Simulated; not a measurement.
# ZrC: what the settings do to the optical spectrum

How far do the settings move the optical read-outs of ZrC? The cell comes from an older database entry, whose edges can differ from later determinations, mostly by under a per cent.

Method: DFT, PBE, plane-wave PAW, default files, scalar-relativistic, independent-particle optical response without local fields.

The database entry behind the starting cell differs from later determinations by our own check (an axis about 0.7 % long against later determinations), so it need not match the best structure at ambient conditions.

### 1. The starting structure

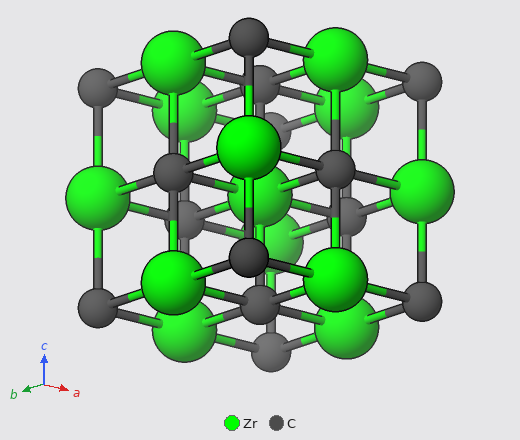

The cell as given, from a free direction (zirconium green, carbon dark grey). This picture shows the conventional cell, with its axes. Some periodic images of atoms are drawn too.

### 2. Spectrum

With the density converged, the vertical transitions are summed over the zone.

The input, input.yaml:

```yaml
crystal:
  lattice:
    - [0.0, 2.365, 2.365]
    - [2.365, 0.0, 2.365]
    - [2.365, 2.365, 0.0]
  atoms:
    - { symbol: Zr, position: [0.5, 0.5, 0.5] }
    - { symbol: C, position: [0.0, 0.0, 0.0] }
kpoints:
  mp_grid: { grid: [11, 11, 11] }
scf:
  occupations: { method: fermi_dirac, width: 0.1 }
hamiltonian:
  xc: pbe
  pseudopotentials: { kind: paw }
output:
  optics:
    e_range: [0, 25]
    de: 0.05
    sigma: 0.2
    drude_damping: 0.1
    nscf_kmesh: { grid: [14, 14, 14] }
    bands: auto
```

The run is started by

```
dft run input.yaml --threads 2 --pin off --max-ram 5120MiB --backend cpu --events-out ev --progress --plain --runs-dir out
```

Numbers of over 12 decimals in the logs are rounded to 6 here.

The log of the run:

```text
[...]
Crystal: 2 atoms, lattice volume = 26.456 Å³
Basis set: ecut = 420 eV, 531 PW (Γ)
Bands: 12, of which v1, the nominal top of the filled ones, is band 8 counted from 1 (7 counted from 0)
[...]
Space group: Fm-3m (ITA 225), of the structure as read, at distance tolerance 3.0e-5 Å
k-points: 56 of 1331
[...]
SCF 1 converged in 8 iterations: F = -4436.496453 eV  dr2 = 1.49e-12
[...]
SCF converged after 8 iterations
Free energy (F): -4436.496453 eV
[...]
Fermi energy:    14.565620 eV
[...]
(head of the table of spectra)
# intraband_term = drude
# n_periodic_directions = 3
# eps1_interband_at_0(xx yy zz xy xz yz) = 85.655065 85.655065 85.655065 0.000000 0.000000 0.000000
# eps1_interband_at_0_completed(xx yy zz) = 85.662016 85.662016 85.662016
# k_sum = mesh_cells
# eps2_relative_error = 0.0008
# drude_weight_relative_error = 0.0013
# eps1_interband_at_0_relative_error = 0.0054
# f_sum_interband_n_eff(xx yy zz) = 14.167769 14.167769 14.167769
# f_sum_interband_n_eff_momentum_only(xx yy zz) = 13.525105 13.525105 13.525105
# fermi_ev = 14.558330
# fermi_mp_grid = 14 14 14
# fermi_mp_shift = 0 0 0
# occupation_method = fermi_dirac
# smearing_width_ev = 1e-1
# drude_damping_ev = 1e-1
# drude_plasma_energy_squared_ev2(xx yy zz xy xz yz) = 11.454410 11.454410 11.454410 -0.000000 -0.000000 0.000000
# drude_plasma_energy_ev(xx yy zz) = 3.384437 3.384437 3.384437
# f_sum_intraband_n_eff(xx yy zz) = 0.219777 0.219777 0.219777
# f_sum_n_eff(xx yy zz) = 14.387546 14.387546 14.387546 of n_electrons = 16.000000
```

It took 36 s on 2 threads of Arm Neoverse V2, shared host; peak memory 0.75 GiB.

Read-outs, printed or worked out from the files:

| Item | Value |
| --- | --- |
| main peak of the optical conductivity above 1 eV, first axis | 7.643 eV |
| centre of weight of the strongest loss peak in the window | 19.44 eV |
| Drude plasma energy, first axis | 3.384 eV |
| bands summed | 41 |
| spectra valid up to | 49.38 eV |
| program's estimate of the k-sum error in Im epsilon | 0.08 % |
| electrons in the f-sum | 14.39 |

The Im ε, any direction has structure finer than the step of the table below, so its rows give means over 2 eV, whole bins alone (the curve runs from 0.3 to 25 eV). Peaks (eV: height): 6.3: 10.3, 7.7: 9.96.

Table of Im ε, any direction by photon energy; means over each step:

| photon energy (eV) | Im ε, any direction |
| --- | --- |
| 2 | 16.6 |
| 4 | 10.8 |
| 6 | 8.86 |
| 8 | 6.43 |
| 10 | 4.51 |
| 12 | 1.74 |
| 14 | 1.38 |
| 16 | 1.52 |
| 18 | 0.763 |
| 20 | 0.412 |
| 22 | 0.493 |
| 24 | 0.243 |

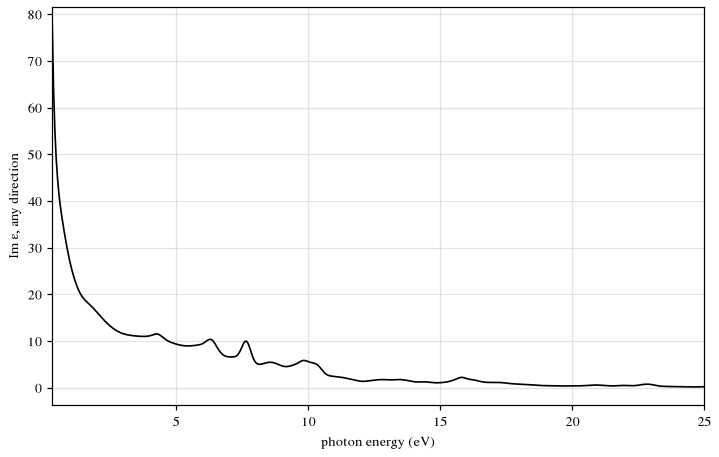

Im ε, any direction against photon energy.

### 3. Functional r2SCAN

Against step 2, at the same geometry, the functional and the cutoff change.

One rung up from the GGA: a meta-GGA.

This step: DFT, r2SCAN, plane-wave PAW, default files, scalar-relativistic, independent-particle optical response without local fields.

input.yaml, as its differences from that of step 2:

```diff
@@ -13,3 +13,3 @@
 hamiltonian:
-  xc: pbe
+  xc: r2scan
   pseudopotentials: { kind: paw }
```

Total energies of two functionals don't compare. The cutoff isn't typed and follows the default for these files.

The log of the run:

```text
[...]
Crystal: 2 atoms, lattice volume = 26.456 Å³
Basis set: ecut = 500 eV, 645 PW (Γ), exchange–correlation on 100×100×100 points (64 copies of the dense FFT grid, shifted against one another)
Bands: 12, of which v1, the nominal top of the filled ones, is band 8 counted from 1 (7 counted from 0)
[...]
k-points: 56 of 1331
[...]
SCF 1 converged in 9 iterations: F = -4448.709981 eV  dr2 = 1.34e-12
[...]
SCF converged after 9 iterations
Free energy (F): -4448.709981 eV
[...]
Fermi energy:    14.617516 eV
[...]
(head of the table of spectra)
# intraband_term = drude
# n_periodic_directions = 3
[...]
# eps1_interband_at_0_completed(xx yy zz) = 75.546959 75.546959 75.546959
# k_sum = mesh_cells
# eps2_relative_error = 0.0009
# drude_weight_relative_error = 0.0024
# eps1_interband_at_0_relative_error = 0.0085
# f_sum_interband_n_eff(xx yy zz) = 14.817138 14.817138 14.817138
# f_sum_interband_n_eff_momentum_only(xx yy zz) = 12.923008 12.923008 12.923008
# fermi_ev = 14.605596
# fermi_mp_grid = 14 14 14
# fermi_mp_shift = 0 0 0
# occupation_method = fermi_dirac
# smearing_width_ev = 1e-1
# drude_damping_ev = 1e-1
[...]
# drude_plasma_energy_ev(xx yy zz) = 3.402004 3.402004 3.402004
# f_sum_intraband_n_eff(xx yy zz) = 0.222064 0.222064 0.222064
# f_sum_n_eff(xx yy zz) = 15.039203 15.039203 15.039203 of n_electrons = 16.000000
```

Elapsed: 48 s, on 2 threads; peak memory 0.83 GiB.

Read-outs, printed or worked out from the files:

- main peak of the optical conductivity above 1 eV, first axis: 8.096 eV
- centre of weight of the strongest loss peak in the window: 20.48 eV
- Drude plasma energy, first axis: 3.402 eV
- spectra valid up to: 51.5404 eV
- program's estimate of the k-sum error in Im epsilon: 0.09 %
- electrons in the f-sum: 15.04

The Im ε has structure finer than the step of the table below, so its rows give means over 1 eV, whole bins alone (the curve runs from 0.3 to 25 eV). Peaks (eV: height): base run 6.3: 10.3, 7.7: 9.96; functional r2SCAN 6.7: 9.75, 8.1: 9.65.

The runs together. Table of Im ε by photon energy; means over each step:

| photon energy (eV) | base run | functional r2SCAN |
| --- | --- | --- |
| 1 | 28.0 | 25.9 |
| 2 | 16.1 | 14.9 |
| 3 | 11.7 | 10.6 |
| 4 | 11.1 | 10.2 |
| 5 | 9.46 | 9.35 |
| 6 | 9.51 | 8.49 |
| 7 | 7.23 | 8.04 |
| 8 | 6.74 | 7.35 |
| 9 | 4.90 | 5.01 |
| 10 | 5.28 | 4.76 |
| 11 | 2.51 | 3.69 |
| 12 | 1.53 | 1.90 |
| 13 | 1.69 | 1.38 |
| 14 | 1.37 | 1.53 |
| 15 | 1.17 | 1.36 |
| 16 | 1.82 | 1.24 |
| 17 | 1.12 | 1.79 |
| 18 | 0.748 | 1.12 |
| 19 | 0.440 | 0.724 |
| 20 | 0.370 | 0.448 |
| 21 | 0.479 | 0.365 |
| 22 | 0.428 | 0.466 |
| 23 | 0.539 | 0.332 |
| 24 | 0.201 | 0.452 |

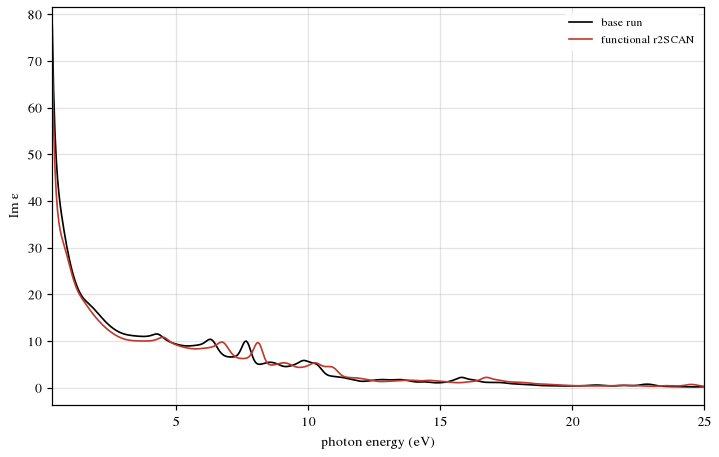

Im ε, plotted against photon energy.

The conductivity's main peak above 1 eV goes from 7.64 to 8.10 eV, the Drude plasma energy along the first axis goes from 3.38 to 3.40 eV and the centre of weight of the strongest loss peak goes from 19.4 to 20.5 eV, at 1.3 times the base run's time.

### 4. All-electron LAPW

An all-electron basis checks the pseudopotential approximation; it sums at mesh points, without interpolation.

This step: DFT, PBE, all-electron LAPW, scalar-relativistic, independent-particle optical response without local fields.

input.yaml, the sections that differ from step 3:

```yaml
hamiltonian:
  xc: pbe
  pseudopotentials: { kind: all_electron, lapw: {} }
output:
  optics:
    e_range: [0, 20]
    de: 0.05
    sigma: 0.2
    drude_damping: 0.1
    nscf_kmesh: { grid: [19, 19, 19] }
    bands: { spectra_wanted_up_to: 20 }
# crystal, kpoints, scf: as in step 3
```

The log of the run:

```text
[...]
Crystal: 2 atoms, lattice volume = 26.456 Å³
Basis set: ecut = 295.238035 eV, 307 PW (Γ), exchange–correlation at level 2
Bands: 22, of which v1, the nominal top of the filled ones, is band 18 counted from 1 (17 counted from 0)
[...]
k-points: 56 of 1331
[...]
SCF 1 converged in 12 iterations: F = -98965.694665 eV  dr2 = 2.71e-12
[...]
SCF converged after 12 iterations
Free energy (F): -98965.694665 eV
[...]
Fermi energy:    16.186952 eV
[...]
(head of the table of spectra)
# intraband_term = drude
# n_periodic_directions = 3
[...]
# f_sum_interband_n_eff(xx yy zz) = 15.016226 15.016226 15.016226
# fermi_ev = 16.180402
# fermi_mp_grid = 19 19 19
# fermi_mp_shift = 0 0 0
# occupation_method = fermi_dirac
# smearing_width_ev = 1e-1
# intraband_participation_number = 242.486987 of 6859 mesh points
# intraband_mesh_spread = 1.172512
# drude_damping_ev = 1e-1
[...]
# drude_plasma_energy_ev(xx yy zz) = 3.272297 3.272297 3.272297
# intraband_mesh_error_estimate(xx yy zz lowest highest) = -0.106331 -0.106331 -0.106331 -0.106331 -0.106331
# f_sum_intraband_n_eff(xx yy zz) = 0.205454 0.205454 0.205454
# f_sum_n_eff(xx yy zz) = 15.222160 15.222160 15.222160 of n_electrons = 36.000000
# n_bands = 41
# n_bands_set_by = photon_energy
# valid_up_to_ev = 36.832048
```

It took 37 s on 2 threads; peak memory 0.44 GiB.

Read-outs, printed or worked out from the files:

| Quantity | Value |
| --- | --- |
| Drude plasma energy, first axis | 3.272 eV |
| spectra valid up to | 36.83 eV |
| electrons in the f-sum | 15.22 |

The sum runs over mesh points 0.12 Å⁻¹ apart with no interpolation, so peaks are partly noise of the mesh, and the Drude plasma energy, a sum over the Fermi surface, isn't converged.

The runs together. Im ε against photon energy; read off at these points:

| photon energy (eV) | base run | all-electron LAPW |
| --- | --- | --- |
| 1.0 | 26.2 | 23.4 |
| 2.0 | 16.1 | 17.3 |
| 3.0 | 11.5 | 9.75 |
| 4.0 | 11.1 | 10.6 |
| 5.0 | 9.31 | 8.23 |
| 6.0 | 9.44 | 8.54 |
| 6.3 | 10.3 | 11.2 |
| 7.0 | 6.58 | 6.98 |
| 7.6 | 9.89 | 9.47 |
| 8.0 | 5.42 | 6.11 |
| 9.0 | 4.65 | 5.00 |
| 9.8 | 5.80 | 5.72 |
| 10.0 | 5.56 | 5.48 |
| 11.0 | 2.38 | 2.40 |
| 12.0 | 1.36 | 1.40 |
| 13.0 | 1.68 | 1.71 |
| 14.0 | 1.27 | 1.23 |
| 15.0 | 1.06 | 1.05 |
| 15.8 | 2.19 | 2.10 |
| 16.0 | 1.93 | 1.92 |
| 17.0 | 1.11 | 1.09 |
| 18.0 | 0.735 | 0.738 |
| 19.0 | 0.415 | 0.402 |
| 20.0 | 0.360 | 0.329 |
| 21.0 | 0.540 | - |
| 22.0 | 0.463 | - |
| 23.0 | 0.657 | - |
| 24.0 | 0.199 | - |
| 25.0 | 0.189 | - |

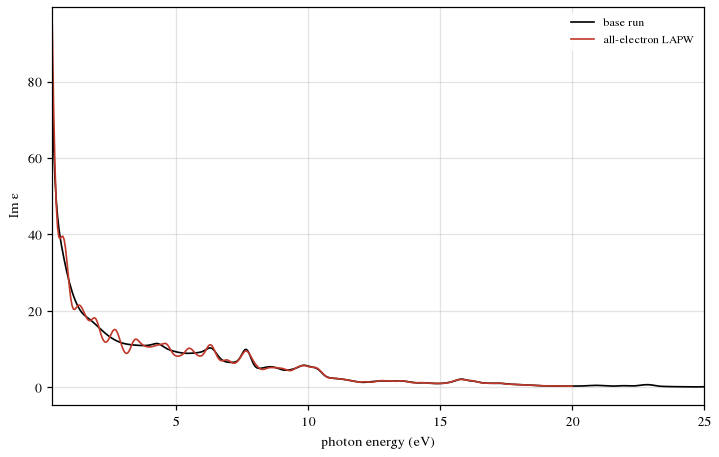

Im ε, plotted against photon energy.

The Drude plasma energy along the first axis goes from 3.38 to 3.27 eV, at about the same cost. Part of this change is the error of a sum at mesh points without interpolation, not the method.

### 5. Spin-orbit coupling

Does spin-orbit coupling matter here? It needs spinor wave functions, so it costs several times more.

This step: DFT, PBE, plane-wave PAW, default files, with spin-orbit coupling, independent-particle optical response without local fields.

input.yaml, the sections that differ from step 4:

```yaml
hamiltonian:
  xc: pbe
  pseudopotentials: { kind: paw_fr }
magnetization:
  noncollinear: true
  spin_orbit: true
output:
  optics:
    e_range: [0, 15]
    de: 0.05
    sigma: 0.2
    drude_damping: 0.1
    nscf_kmesh: { grid: [14, 14, 14] }
    bands: { spectra_wanted_up_to: 15 }
# crystal, kpoints, scf: as in step 4
```

The log of the run:

```text
[...]
Crystal: 2 atoms, lattice volume = 26.456 Å³
Basis set: ecut = 420 eV, 531 PW (Γ)
Bands: 24, of which v1, the nominal top of the filled ones, is band 16 counted from 1 (15 counted from 0)
[...]
k-points: 56 of 1331
[...]
SCF 1 converged in 8 iterations: F = -4437.351580 eV  dr2 = 4.04e-12
[...]
SCF converged after 8 iterations
Magnetization: |M| = 0.0000 μB,  M = (+0.0000, +0.0000, +0.0000) μB
[...]
Free energy (F): -4437.351580 eV
[...]
Fermi energy:    14.567990 eV
[...]
(head of the table of spectra)
# intraband_term = drude
# n_periodic_directions = 3
[...]
# eps1_interband_at_0_completed(xx yy zz) = 90.618449 90.618449 90.618449
# k_sum = mesh_cells
# eps2_relative_error = 0.0009
# drude_weight_relative_error = 0.0013
# eps1_interband_at_0_relative_error = 0.0063
# f_sum_interband_n_eff(xx yy zz) = 13.243541 13.243541 13.243541
# f_sum_interband_n_eff_momentum_only(xx yy zz) = 12.822029 12.822029 12.822029
# fermi_ev = 14.561085
# fermi_mp_grid = 14 14 14
# fermi_mp_shift = 0 0 0
# occupation_method = fermi_dirac
# smearing_width_ev = 1e-1
# drude_damping_ev = 1e-1
[...]
# drude_plasma_energy_ev(xx yy zz) = 3.317680 3.317680 3.317680
# f_sum_intraband_n_eff(xx yy zz) = 0.211192 0.211192 0.211192
# f_sum_n_eff(xx yy zz) = 13.454733 13.454733 13.454733 of n_electrons = 16.000000
```

It took 4 min on 2 threads; peak memory 1.2 GiB; 5.9 min of CPU time.

Read-outs, printed or worked out from the files:

| Quantity | Value |
| --- | --- |
| main peak of the optical conductivity above 1 eV, first axis | 7.646 eV |
| Drude plasma energy, first axis | 3.318 eV |
| bands summed | 46 |
| spectra valid up to | 25.81 eV |
| electrons in the f-sum | 13.45 |

The runs together. Table of Im ε by photon energy; read off at these points:

| photon energy (eV) | base run | spin-orbit coupling |
| --- | --- | --- |
| 2.0 | 16.1 | 16.2 |
| 4.0 | 11.1 | 11.1 |
| 6.0 | 9.44 | 9.43 |
| 6.3 | 10.3 | 10.3 |
| 7.6 | 9.89 | 9.75 |
| 8.0 | 5.42 | 5.51 |
| 10.0 | 5.56 | 5.59 |
| 12.0 | 1.36 | 1.36 |
| 14.0 | 1.27 | 1.27 |
| 16.0 | 1.93 | - |
| 18.0 | 0.735 | - |
| 20.0 | 0.360 | - |
| 22.0 | 0.463 | - |
| 24.0 | 0.199 | - |

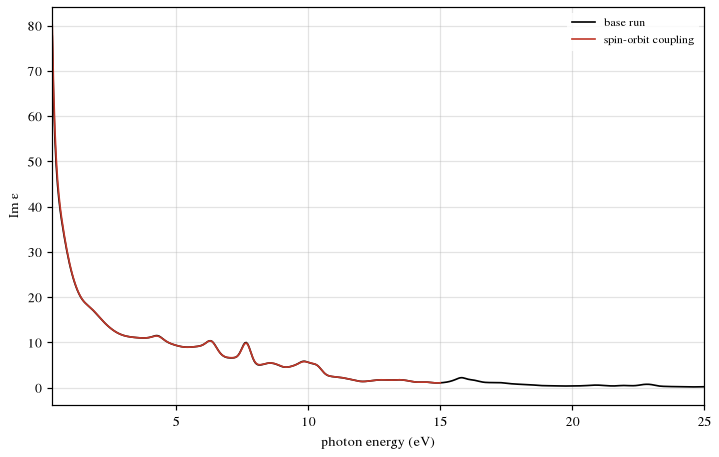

Im ε, plotted against photon energy.

The conductivity's main peak above 1 eV hardly moves (7.643 to 7.646 eV) and the Drude plasma energy along the first axis goes from 3.38 to 3.32 eV, at 6.6 times the base run's time.

### 6. Denser mesh, 20×20×20

The spectrum is a sum over the zone, so the mesh is the first thing to converge.

This step: DFT, PBE, plane-wave PAW, default files, scalar-relativistic, independent-particle optical response without local fields.

input.yaml, the sections that differ from step 5:

```yaml
hamiltonian:
  xc: pbe
  pseudopotentials: { kind: paw }
output:
  optics:
    e_range: [0, 25]
    de: 0.05
    sigma: 0.2
    drude_damping: 0.1
    nscf_kmesh: { grid: [20, 20, 20] }
    bands: auto
# crystal, kpoints, scf: as in step 5
# magnetization: removed
```

The log of the run:

```text
[...]
Crystal: 2 atoms, lattice volume = 26.456 Å³
Basis set: ecut = 420 eV, 531 PW (Γ)
Bands: 12, of which v1, the nominal top of the filled ones, is band 8 counted from 1 (7 counted from 0)
[...]
k-points: 56 of 1331
[...]
SCF 1 converged in 8 iterations: F = -4436.496453 eV  dr2 = 1.49e-12
[...]
SCF converged after 8 iterations
Free energy (F): -4436.496453 eV
[...]
Fermi energy:    14.565620 eV
[...]
(head of the table of spectra)
# intraband_term = drude
# n_periodic_directions = 3
[...]
# eps1_interband_at_0_completed(xx yy zz) = 85.687057 85.687057 85.687057
# k_sum = mesh_cells
# eps2_relative_error = 0.0017
# drude_weight_relative_error = 0.0083
# eps1_interband_at_0_relative_error = 0.0041
# f_sum_interband_n_eff(xx yy zz) = 14.168024 14.168024 14.168024
# f_sum_interband_n_eff_momentum_only(xx yy zz) = 13.525471 13.525471 13.525471
# fermi_ev = 14.558344
# fermi_mp_grid = 20 20 20
# fermi_mp_shift = 0 0 0
# occupation_method = fermi_dirac
# smearing_width_ev = 1e-1
# drude_damping_ev = 1e-1
[...]
# drude_plasma_energy_ev(xx yy zz) = 3.384363 3.384363 3.384363
# f_sum_intraband_n_eff(xx yy zz) = 0.219767 0.219767 0.219767
# f_sum_n_eff(xx yy zz) = 14.387791 14.387791 14.387791 of n_electrons = 16.000000
```

The job ended after 59 s (2 threads; peak memory 1.1 GiB; 76 s of CPU time).

This step gave:

```
main peak of the optical conductivity above 1 eV, first axis : 7.643 eV
centre of weight of the strongest loss peak in the window    : 19.44 eV
Drude plasma energy, first axis                              : 3.384 eV
bands summed                                                 : 41
spectra valid up to                                          : 49.38 eV
program's estimate of the k-sum error in Im epsilon          : 0.17 %
electrons in the f-sum                                       : 14.39
```

The Im ε has structure finer than the step of the table below, so its rows give means over 2 eV, whole bins alone (the curve runs from 0.3 to 25 eV). Peaks (eV: height): base run 6.3: 10.3, 7.7: 9.96; denser mesh, 20×20×20 6.3: 10.3, 7.7: 9.96.

The runs together. Table of Im ε by photon energy; means over each step:

| photon energy (eV) | base run | denser mesh, 20×20×20 |
| --- | --- | --- |
| 2 | 16.6 | 16.6 |
| 4 | 10.8 | 10.8 |
| 6 | 8.86 | 8.86 |
| 8 | 6.43 | 6.43 |
| 10 | 4.51 | 4.51 |
| 12 | 1.74 | 1.74 |
| 14 | 1.38 | 1.38 |
| 16 | 1.52 | 1.52 |
| 18 | 0.763 | 0.763 |
| 20 | 0.412 | 0.412 |
| 22 | 0.493 | 0.493 |
| 24 | 0.243 | 0.243 |

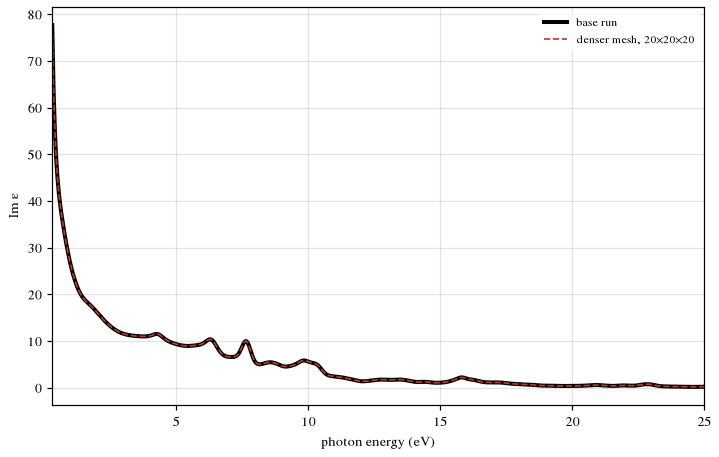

Im ε, plotted against photon energy.

The conductivity's main peak above 1 eV stays at 7.64 eV, the Drude plasma energy along the first axis stays at 3.38 eV and the centre of weight of the strongest loss peak stays at 19.4 eV, at 1.6 times the base run's time.

(Part 1 of 2 ends here.)

[Logs are printed without paths, hosts, clocks, repeated set-up lines and the standing remarks that a program may print on its own settings, such as how far it seeks lower states.]

[Hosts, paths, dates, database ids (printed as entryN), source tags and the programs' standing remarks are cut or masked in the printed files.]
